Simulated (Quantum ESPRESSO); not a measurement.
# Counting the atoms in a cell of Cu₃AsSe₄

Cu₃AsSe₄, tetragonal, space group I4̄2m (No. 121), with a = 5.532 Å and c = 10.961 Å. This is the relaxed structure, by PBEsol in Quantum ESPRESSO.

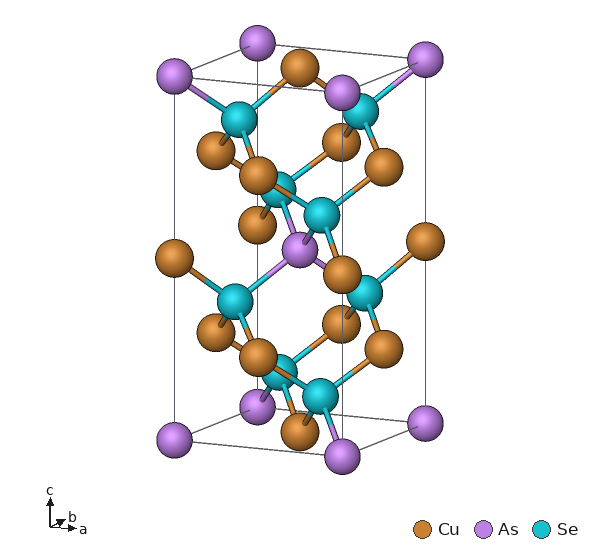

The picture shows more atoms than one cell owns: a corner is shared by eight cells, an edge by four and a face by two. That gives:

| element | place | drawn | share of each | atoms |
| --- | --- | --- | --- | --- |
| Cu | on an edge | 4 | 1/4 | 1 |
| Cu | on a face | 10 | 1/2 | 5 |
| As | at a corner | 8 | 1/8 | 1 |
| As | inside | 1 | 1 | 1 |
| Se | inside | 8 | 1 | 8 |

So the cell holds 6 Cu, 2 As and 8 Se, which is two formula units of Cu₃AsSe₄.

Its volume is 335.48 Å³ and the atoms in it weigh 1162.89 u, so the density is 1162.89 × 1.6605 / 335.48 = 5.76 g/cm³.

The run says nothing on whether this crystal structure is the stable one.

Run time: 19 min on 4 MPI ranks of Arm Neoverse V1, shared host (Quantum ESPRESSO's pw.x, cell relaxation, PBEsol, Cu3AsSe4, 8 atoms, k-mesh 6×6×6, cutoff 612.3 eV).

[This study's Quantum ESPRESSO runs used version 7.5.]
